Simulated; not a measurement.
# Bands by layer and vacuum level of monolayer SnBi2Te4

Aim: the bands that angle-resolved photoemission would see on monolayer SnBi2Te4, and the vacuum level.

Program: an electronic-structure code. Level of theory: DFT, PBEsol, plane-wave PAW, default files, scalar-relativistic, in the first sound run; inputs show where later runs differ. Results are calculated unless marked as measured.

## Step 1: The structure

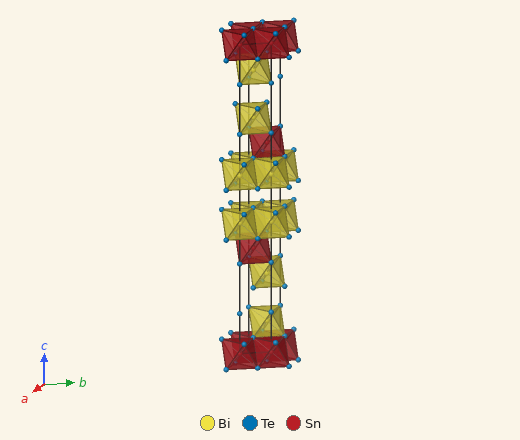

The cell as given, slightly off an axis (bismuth yellow, tellurium blue, tin red). This picture shows the conventional cell, with its axes. Bonds to atoms that aren't drawn are left out. Some periodic images of atoms are drawn too.

Structure file:

```cif
data_structure
_symmetry_space_group_name_H-M 'R-3m:H'
_symmetry_Int_Tables_number 166
_cell_length_a 4.4391
_cell_length_b 4.4391
_cell_length_c 43.3659
_cell_angle_alpha 90.000
_cell_angle_beta 90.000
_cell_angle_gamma 120.000
_cell_volume 740.05
loop_
_atom_site_label
_atom_site_type_symbol
_atom_site_symmetry_multiplicity
_atom_site_Wyckoff_symbol
_atom_site_fract_x
_atom_site_fract_y
_atom_site_fract_z
_atom_site_occupancy
Bi1 Bi 6 c 0.66667 0.33333 0.75700 1
Te1 Te 6 c 0.33333 0.66667 0.79605 1
Te2 Te 6 c 0.33333 0.66667 0.95712 1
Sn1 Sn 3 a 0.00000 0.00000 0.00000 1
```

## Step 2: The crystal that the slab is cut from

The crystal itself, as given and without relaxation, is the reference for what the surface changes.

Input file input.yaml:

```yaml
crystal:
  lattice:
    - [2.2195336706, 1.2814483622, 14.4552913505]
    - [-2.2195336706, 1.2814483622, 14.4552913505]
    - [0.0, -2.5628967244, 14.4552913505]
  atoms:
    - { symbol: Bi, position: [0.42366433, 0.42366433, 0.42366433] }
    - { symbol: Bi, position: [0.57633567, 0.57633567, 0.57633567] }
    - { symbol: Te, position: [0.12938453, 0.12938453, 0.12938453] }
    - { symbol: Te, position: [0.29045702, 0.29045702, 0.29045702] }
    - { symbol: Te, position: [0.70954298, 0.70954298, 0.70954298] }
    - { symbol: Te, position: [0.87061547, 0.87061547, 0.87061547] }
    - { symbol: Sn, position: [0.0, 0.0, 0.0] }
kpoints:
  mp_grid: { grid: [6, 6, 6] }
scf:
  occupations: { method: fermi_dirac, width: 0.02 }
  n_extra_bands: 4
hamiltonian:
  xc: pbesol
  pseudopotentials: { kind: paw }
output:
  forces: true
  stress: true
```

Run with:

```console
dft run input.yaml --threads 4 --pin off --max-ram 12288MiB --backend cpu --events-out ev --progress --plain --runs-dir out
```

Numbers of over 12 decimals in the logs are rounded to 6 here.

The program printed:

```text
basis.fft_grid_basis auto: the FFT boxes are laid along the combinations [[1, 0, -1], [0, 1, -1], [0, 0, 1]] of the cell's own vectors, 4.439, 4.439 and 14.681 Å long. The dense box has 30×30×100 points. Along the cell's own vectors, as sized, it would have 100×100×100, 11.11 times as many. Of the 12 symmetry operations that the crystal satisfies within crystal.symmetry.tolerance (time reversal apart; of a slab, thos [...]
scf.n_extra_bands = 4 over 54 filled bands (N_el = 108.0): the run solves 58 bands
Engine: dft, aarch64-unknown-linux-gnu
Pseudopotentials: kind: paw
Pseudopotential: Bi, paw, valence charge 15, recommended cutoff 420 eV (normal), Bi.paw
Pseudopotential: Te, paw, valence charge 16, recommended cutoff 420 eV (normal), Te.paw
Pseudopotential: Sn, paw, valence charge 14, recommended cutoff 420 eV (normal), Sn.paw
Functional definition: PBEsol
  exchange = pbesol_x
  correlation = pbesol_c
Crystal: 7 atoms, lattice volume = 246.684 Å³
Basis set: ecut = 420 eV, 4867 PW (Γ), FFT grids on a1−a3, a2−a3, a3, exchange–correlation on 60×60×200 points (8 copies of the dense FFT grid, shifted against one another)
Bands: 58, of which v1, the nominal top of the filled ones, is band 54 counted from 1 (53 counted from 0)
Symmetry: 12 space group operations
Space group: R-3m (ITA 166), of the structure as read, at distance tolerance 6.3e-5 Å
k-points: 32 of 216
Non-local potential: Bi, projectors of the file, l = 0: 2, l = 1: 2, l = 2: 2, l = 3: 2
Non-local potential: Te, projectors of the file, l = 0: 2, l = 1: 2, l = 2: 2, l = 3: 2
Non-local potential: Sn, projectors of the file, l = 0: 2, l = 1: 2, l = 2: 2, l = 3: 2
PAW form: soft (Blöchl's): semilocal exchange-correlation on the pseudo side does not see the compensation charge
PAW frozen core: Bi, regenerated for the run's functional, and the local potential with it (the file was generated under x = pbe(κ = 0.804, μ = 0.219515), c = pbe(β = 0.066725))
PAW frozen core: Te, regenerated for the run's functional, and the local potential with it (the file was generated under x = pbe(κ = 0.804, μ = 0.219515), c = pbe(β = 0.066725))
PAW frozen core: Sn, regenerated for the run's functional, and the local potential with it (the file was generated under x = pbe(κ = 0.804, μ = 0.219515), c = pbe(β = 0.066725))
PAW one-centre angular grid: Bi, 590 points (default); XC on 64 Gauss nodes
PAW one-centre angular grid: Te, 590 points (default); XC on 64 Gauss nodes
PAW one-centre angular grid: Sn, 590 points (default); XC on 64 Gauss nodes
Initial density: superposition of atomic densities (neutral atoms: chi_scale 0, normalization atom), corrected by the library's trained network
Initial wavefunctions: pseudopotential atomic-orbital guess
Functional: x = pbesol(κ = 0.804, μ = 0.123457), c = pbesol(β = 0.046)
SCF iter   1: F=—  HF=-58041.449369 eV  |F-HF|=—  |Δ(HF+E_count)|=         —  Δρ=2.30e-3  dr2=4.88e-2  ethr=1.77e-3  ⟨swp⟩=6.5  Hψ=7770  notcnv=0
preconditioner: auto → Resta (q_TF=auto, 2.377 Å⁻¹)  ε∞=5.7  [insulator: Δε(μ)=0.503 eV  Ē_g=6.754 eV  σ=0.020 eV  W_gap=1.00  n_scr=58 (ndim 8)  ℏωp=14.6 eV  f_vac=0.036  D(μ)=0.00/eV (n_scr^D=0)  ε∞_Penn≈5.7]
SCF iter   2: F=—  HF=-58041.439435 eV  |F-HF|=—  |Δ(HF+E_count)|=   9.93e-3  Δρ=1.17e-3  dr2=1.17e-2  ethr=4.52e-5  ⟨swp⟩=3.0  Hψ=2759  notcnv=0
SCF iter   3: F=—  HF=-58041.438465 eV  |F-HF|=—  |Δ(HF+E_count)|=   9.70e-4  Δρ=6.12e-4  dr2=3.05e-3  ethr=1.08e-5  ⟨swp⟩=2.0  Hψ=2454  notcnv=0
SCF iter   4: F=—  HF=-58041.438385 eV  |F-HF|=—  |Δ(HF+E_count)|=   8.03e-5  Δρ=2.21e-4  dr2=1.51e-4  ethr=2.82e-6  ⟨swp⟩=2.1  Hψ=2231  notcnv=0
SCF iter   5: F=—  HF=-58041.438454 eV  |F-HF|=—  |Δ(HF+E_count)|=   6.97e-5  Δρ=6.11e-5  dr2=1.67e-5  ethr=1.40e-7  ⟨swp⟩=2.2  Hψ=3029  notcnv=0
SCF iter   6: F=—  HF=-58041.438476 eV  |F-HF|=—  |Δ(HF+E_count)|=   2.13e-5  Δρ=2.30e-5  dr2=2.46e-6  ethr=1.55e-8  ⟨swp⟩=2.0  Hψ=2944  notcnv=0
SCF iter   7: F=—  HF=-58041.438478 eV  |F-HF|=—  |Δ(HF+E_count)|=   2.53e-6  Δρ=8.12e-6  dr2=2.20e-7  ethr=2.27e-9  ⟨swp⟩=2.9  Hψ=3439  notcnv=0
SCF iter   8: F=-58041.438478 eV  HF=-58041.438478 eV  |F-HF|=2.30e-8  |Δ(HF+E_count)|=   1.22e-7  Δρ=2.73e-6  dr2=3.19e-8  ethr=9.26e-11  ⟨swp⟩=5.0  Hψ=6897  notcnv=0
SCF 1 converged in 8 iterations: F = -58041.438478 eV  dr2 = 3.19e-8
  greatest PAW one-centre occupation: 0.998 electrons in one spin orbital (limit 2), on the Te atom at site 5 (counted from 0), in its partial waves of l = 2
SCF converged after 8 iterations
Free energy (F): -58041.438478 eV
Harris-Foulkes:  -58041.438478 eV  (|F-HF|=2.30e-8)
Internal energy: -58041.438478 eV  (E = F + TS)
E sigma→0 (E₀):  -58041.438478 eV
Entropy (-TS):   -0.000000 eV (-0.000 meV/atom)
Fermi energy:    8.377426 eV
--- Per-component energies (eV) ---
  E_band       = -1444.593108
  E_kinetic    = 1509.585059
  E_local      = -9924.980832  (includes V_loc(G=0)·N_el)
  E_nonlocal   = -136.119078
  E_hartree    = 5176.608273
  E_xc         = -1173.326543
  E_vxc        = -801.243868  (∫ρ·V_xc dr)
  E_paw        = -43419.251506  (= ΣΔE_a)
  E_vpaw       = -2445.055414  (= ΣTr[D̂ρ^β])
  E_aug_tail   = -0.001676  (compensation charges beyond the density's cutoff)
  E_ewald      = -10075.915780
  E_core_change = 1.963605  (= ΣΔE_core)
  E_smearing   = -0.000000  (= −TS)
  E_closure    = 0.000000  (closes the sum)
  Σ components = -58041.438478   (vs F -58041.438478, Δ=0.00e0)
--- Forces (eV/Å), atoms counted from 1 ---
  atom   1  Bi    -0.00000000    -0.00000000    -0.03245066
  atom   2  Bi     0.00000000     0.00000000     0.03245066
  atom   3  Te    -0.00000000     0.00000000    -0.04772353
  atom   4  Te    -0.00000000    -0.00000000    -0.02455524
  atom   5  Te     0.00000000     0.00000000     0.02455524
  atom   6  Te     0.00000000    -0.00000000     0.04772353
  atom   7  Sn     0.00000000    -0.00000000    -0.00000000
  max |Σ_I F_I| component: 2.31e-18 eV/Å
--- Stress (GPa, compression-positive) ---
       -1.571875       0.000000       0.000000
        0.000000      -1.571875      -0.000000
        0.000000      -0.000000      -1.591616
  P = ⅓ Tr σ = -1.5785 GPa (-15.785 kbar)
```

Wall time 6 s (4 threads of Arm Neoverse V1, shared host); peak memory 0.92 GiB; 23 s of CPU time.

This step gave:

| Property | Result |
| --- | --- |
| free energy | -58041.4385 eV |
| Fermi energy | 8.377 eV |
| gap by band count | 0.5123 eV |
| symmetry operations | 12 |
| pressure | -1.578 GPa |

At -1.6 GPa the cell is away from the equilibrium volume of this level: left free, it would shrink.

## Step 3: Relaxing the atoms

System of this step: SnBi2Te4. The cell holds 7 atoms: 4 Te, 2 Bi and 1 Sn. Cell: a = 4.439 Å, b = 4.439 Å, c = 26.222 Å, α = 90.0°, β = 90.0°, γ = 120.0°. It derives from SnBi2Te4. How the cell was made: sheets cut from a layered crystal; 1 sheet. Regions: L1, 1 atom (1 Te); L2, 1 atom (1 Bi); L3, 1 atom (1 Te); mid, 1 atom (1 Sn); rest, 3 atoms (2 Te and 1 Bi). Vacuum lies along c.

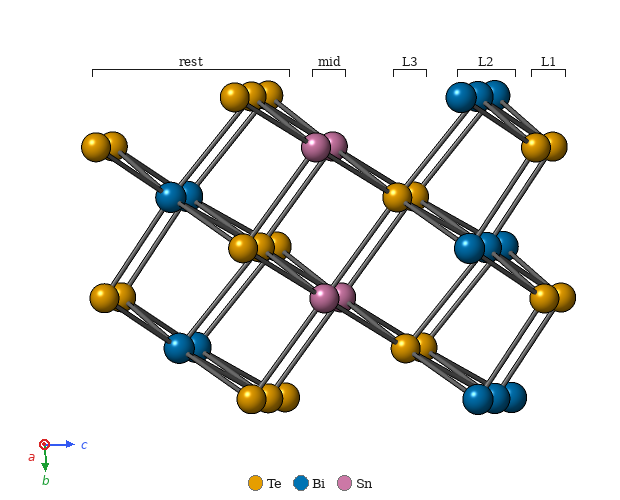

The cell of this step (tellurium orange, bismuth blue, tin pink). 2×2×1 cells are drawn. Some periodic images of atoms are drawn too.

The cut or typed positions aren't at rest, and spectra shift with geometry, so the relaxation comes first. A dispersion term is on.

Input file input.yaml:

```yaml
crystal:
  lattice:
    - [4.439067341, 0.0, 0.0]
    - [-2.219533671, 3.844345087, 0.0]
    - [0.0, 0.0, 26.2217464644]
  atoms:
    - { symbol: Te, position: [0.666666667, 0.333333333, 0.713977861] }
    - { symbol: Bi, position: [0.0, 0.0, 0.649390607] }
    - { symbol: Te, position: [0.333333333, 0.666666667, 0.570909419] }
    - { symbol: Sn, position: [0.666666667, 0.333333333, 0.5] }
    - { symbol: Te, position: [0.0, 0.0, 0.429090581] }
    - { symbol: Bi, position: [0.333333333, 0.666666667, 0.350609393] }
    - { symbol: Te, position: [0.666666667, 0.333333333, 0.286022139] }
kpoints:
  mp_grid: { grid: [6, 6, 1] }
scf:
  occupations: { method: fermi_dirac, width: 0.02 }
  n_extra_bands: 8
hamiltonian:
  xc: pbesol
  pseudopotentials: { kind: paw }
  dispersion: d3bj
output:
  forces: true
  write_potential: true
  volumetric_format: []
relax:
  f_tol: 0.03
  max_steps: 45
```

The program printed:

```text
[...]
Crystal: 7 atoms, lattice volume = 447.482 Å³
Basis set: ecut = 420 eV, 8793 PW (Γ), exchange–correlation on 60×60×360 points (8 copies of the dense FFT grid, shifted against one another)
Bands: 62, of which v1, the nominal top of the filled ones, is band 54 counted from 1 (53 counted from 0)
Symmetry: 12 space group operations
[...]
k-points: 7 of 36
[...]
SCF iter   1: F=—  HF=-58043.692111 eV  |F-HF|=—  |Δ(HF+E_count)|=         —  Δρ=1.93e-3  dr2=9.54e-2  ethr=1.77e-3  ⟨swp⟩=10.4  Hψ=2003  notcnv=0
[...]
SCF iter   6: F=-58043.681470 eV  HF=-58043.681469 eV  |F-HF|=2.69e-7  |Δ(HF+E_count)|=   4.84e-6  Δρ=1.49e-5  dr2=1.63e-6  ethr=2.01e-8  ⟨swp⟩=12.4  Hψ=4401  notcnv=0
SCF 1 converged in 6 iterations: F = -58043.681470 eV  dr2 = 1.63e-6
[...]
relax step   1: F+E_penalty+E_count = -58043.68146956 eV  Δ(F+E_penalty+E_count) = +0.000e0 eV  max|allowed force component| = 2.975e-1 eV/Å  Δτ_max = 0.0000 Å  (6 SCF iters, dr2 threshold 2.25e-5 eV, accepted)
[...]
iter 1 solved again at ethr=3.46e-5 eV; its pass at ethr=3.10e-3 eV (dr2=3.73e-2 eV) is discarded
[...]
SCF iter   6: F=-58043.756578 eV  HF=-58043.756579 eV  |F-HF|=5.31e-7  |Δ(HF+E_count)|=   5.53e-6  Δρ=1.08e-5  dr2=1.68e-6  ethr=5.12e-9  ⟨swp⟩=12.1  Hψ=3861  notcnv=0
SCF 2 converged in 6 iterations: F = -58043.756578 eV  dr2 = 1.68e-6
  Residual-converged pass: ⟨swp⟩=1.0  Hψ=462  notcnv=0  max |occ|·‖R‖ = 6.9e-9 eV (tolerance 1.0e-8 eV)  dr2=1.68e-6  dr2_onsite=7.02e-8  max |Δocc| = 4.4e-17
relax step   2: F+E_penalty+E_count = -58043.75657804 eV  Δ(F+E_penalty+E_count) = -7.511e-2 eV  max|allowed force component| = 1.229e-1 eV/Å  Δτ_max = 0.1948 Å  (6 SCF iters, dr2 threshold 5.53e-6 eV, accepted)
SCF iter   1: F=—  HF=-58043.763819 eV  |F-HF|=—  |Δ(HF+E_count)|=         —  Δρ=8.65e-4  dr2=6.53e-3  ethr=3.01e-5  ⟨swp⟩=6.1  Hψ=1130  notcnv=0  defer=18
[...]
SCF iter   6: F=-58043.763225 eV  HF=-58043.763225 eV  |F-HF|=1.18e-7  |Δ(HF+E_count)|=   1.72e-6  Δρ=7.44e-6  dr2=2.46e-7  ethr=8.74e-10  ⟨swp⟩=11.7  Hψ=3599  notcnv=0
SCF 3 converged in 6 iterations: F = -58043.763225 eV  dr2 = 2.46e-7
[...]
relax step   3: F+E_penalty+E_count = -58043.76322516 eV  Δ(F+E_penalty+E_count) = -6.647e-3 eV  max|allowed force component| = 1.372e-2 eV/Å  Δτ_max = 0.0492 Å  (6 SCF iters, dr2 threshold 9.44e-7 eV, accepted)
[...]
SCF iter   4: F=-58043.763225 eV  HF=-58043.763225 eV  |F-HF|=8.47e-9  |Δ(HF+E_count)|=   1.77e-9  Δρ=5.94e-7  dr2=1.08e-8  ethr=9.26e-11  ⟨swp⟩=8.1  Hψ=2901  notcnv=0
SCF 4 converged in 4 iterations: F = -58043.763225 eV  dr2 = 1.08e-8
relax step   4: F+E_penalty+E_count = -58043.76322522 eV  Δ(F+E_penalty+E_count) = -5.747e-8 eV  max|allowed force component| = 1.371e-2 eV/Å  Δτ_max = 0.0000 Å  (4 SCF iters, accepted)
NSCF: frozen V_eff on 7 k-points
the band table was solved once a step of the walk had ended and its energy, with any forces and stress, was formed, with the checks that follow a solve (2101 applications of the Hamiltonian). They found nothing against the state; the energy, forces and stress were not computed again (output.eigenvalues in the input reference)
SCF converged after 4 iterations
Free energy (F): -58043.763225 eV
[...]
Internal energy: -58043.763225 eV  (E = F + TS)
E sigma→0 (E₀):  -58043.763225 eV
Entropy (-TS):   -0.000000 eV (-0.000 meV/atom)
Fermi energy:    2.273174 eV
[...]
--- Forces (eV/Å), atoms counted from 1 ---
  atom   1  Te     0.00000000     0.00000000     0.01232637
  atom   2  Bi     0.00000000     0.00000000    -0.01371033
  atom   3  Te     0.00000000     0.00000000     0.00499000
  atom   4  Sn    -0.00000000     0.00000000     0.00000000
  atom   5  Te    -0.00000000    -0.00000000    -0.00499000
  atom   6  Bi    -0.00000000    -0.00000000     0.01371033
  atom   7  Te    -0.00000000    -0.00000000    -0.01232637
  max |Σ_I F_I| component: 2.89e-19 eV/Å
--- Band table (eV; the first three rows and the last of 7) ---
  k-point 0: bands = [... 50 lower, 1.1502, 1.1502, 1.1540, 1.6047, 2.5700, 3.1685, 3.1685, 3.5272, ... 4 higher]
  k-point 1: bands = [... 50 lower, 1.1097, 1.2902, 1.5799, 1.8676, 3.0991, 3.5387, 3.7437, 3.9114, ... 4 higher]
  k-point 2: bands = [... 50 lower, 0.6651, 0.9630, 1.1923, 1.8716, 3.2196, 3.8323, 4.1618, 4.3340, ... 4 higher]
  k-point 6: bands = [... 50 lower, 0.2096, 1.2293, 1.2293, 1.9582, 4.0344, 4.0344, 4.2570, 5.2397, ... 4 higher]
--- Relaxed structure (4 steps of the walk, 4 accepted, 0 SCFs on fresh bases) ---
  F+E_penalty+E_count = -58043.76322522 eV   max|allowed force component| = 1.371e-2 eV/Å
  atoms:
    - { symbol: Te, position: [0.666667, 0.333333, 0.705176] }
    - { symbol: Bi, position: [-5.947623345813714e-17, -2.2692198865491628e-17, 0.642323] }
    - { symbol: Te, position: [0.333333, 0.666667, 0.567315] }
    - { symbol: Sn, position: [0.666667, 0.333333, 0.5] }
    - { symbol: Te, position: [-5.94762334584872e-17, -2.0361347982283014e-17, 0.432685] }
    - { symbol: Bi, position: [0.333333, 0.666667, 0.357677] }
    - { symbol: Te, position: [0.666667, 0.333333, 0.294824] }
```

Wall time 12 s (4 threads); peak memory 1.1 GiB.

Relaxation path:

```
step  energy less that of the first step (eV)  largest force component (eV/Å)
   1                                   0.0000                          0.2975
   2                                  -0.0751                          0.1229
   3                                  -0.0818                          0.0137
   4                                  -0.0818                          0.0137
```

The run keeps the 12 symmetry operations that it works with, so distortions that break them were not tested.

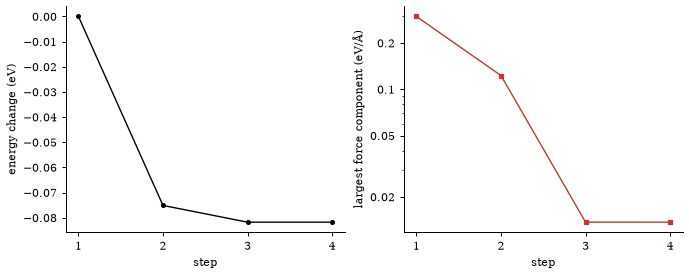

Energy and largest force along the relaxation.

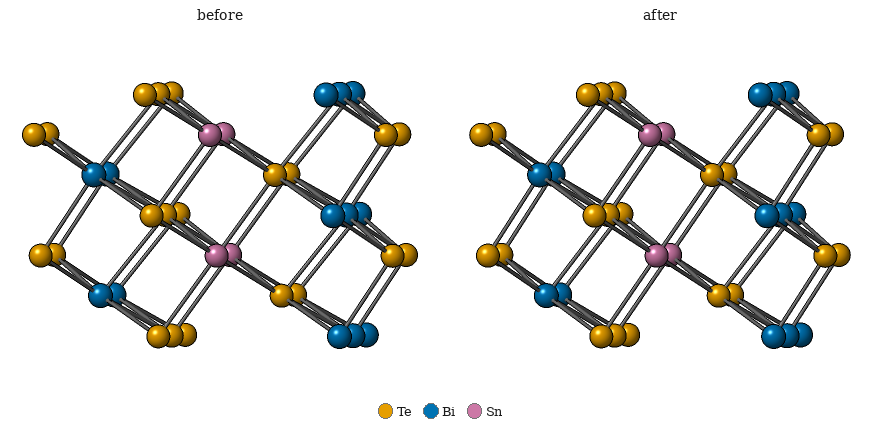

Before and after, at one scale.

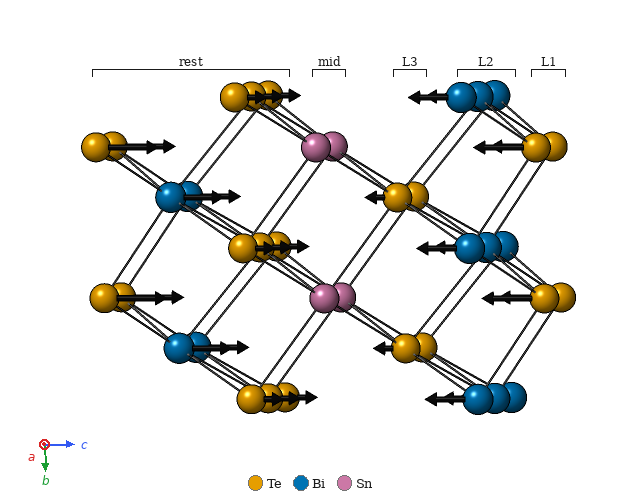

Displacements in the relaxation, exaggerated; the longest in the cell stands for 0.23 Å. 2×2×1 cells are drawn. Some periodic images of atoms are drawn too.

The atoms that moved most (Å):

```
atom     dx     dy      dz  length
 Te1  0.000  0.000  -0.231   0.231
 Te7  0.000  0.000   0.231   0.231
 Bi6  0.000  0.000   0.185   0.185
 Bi2  0.000  0.000  -0.185   0.185
 Te3  0.000  0.000  -0.094   0.094
 Te5  0.000  0.000   0.094   0.094
```

This step gave:

```
free energy                                                         : -58043.7632 eV
Fermi energy                                                        : 2.273 eV
gap on the k-mesh                                                   : 0.6118 eV
ionisation potential, upper face                                    : 5.328 eV
upper vacuum level less the lowest empty level (Kohn–Sham affinity) : 4.716 eV
ionisation potential, lower face                                    : 5.328 eV
```

The relaxation ends 12 meV an atom lower, with a largest force component of 0.014 eV/Å.

(Part 1 of 4 ends here.)

[Logs are printed without paths, hosts, clocks, repeated set-up lines and the standing remarks that a program may print on its own settings, such as how far it seeks lower states.]

[Hosts, paths, dates, database ids (printed as entryN), source tags and the programs' standing remarks are cut or masked in the printed files.]

[Maps of the electrostatic potential energy from the program leave out the sawtooth potential of an applied field or a dipole correction, so their vacuum need not be flat; work functions include it.]
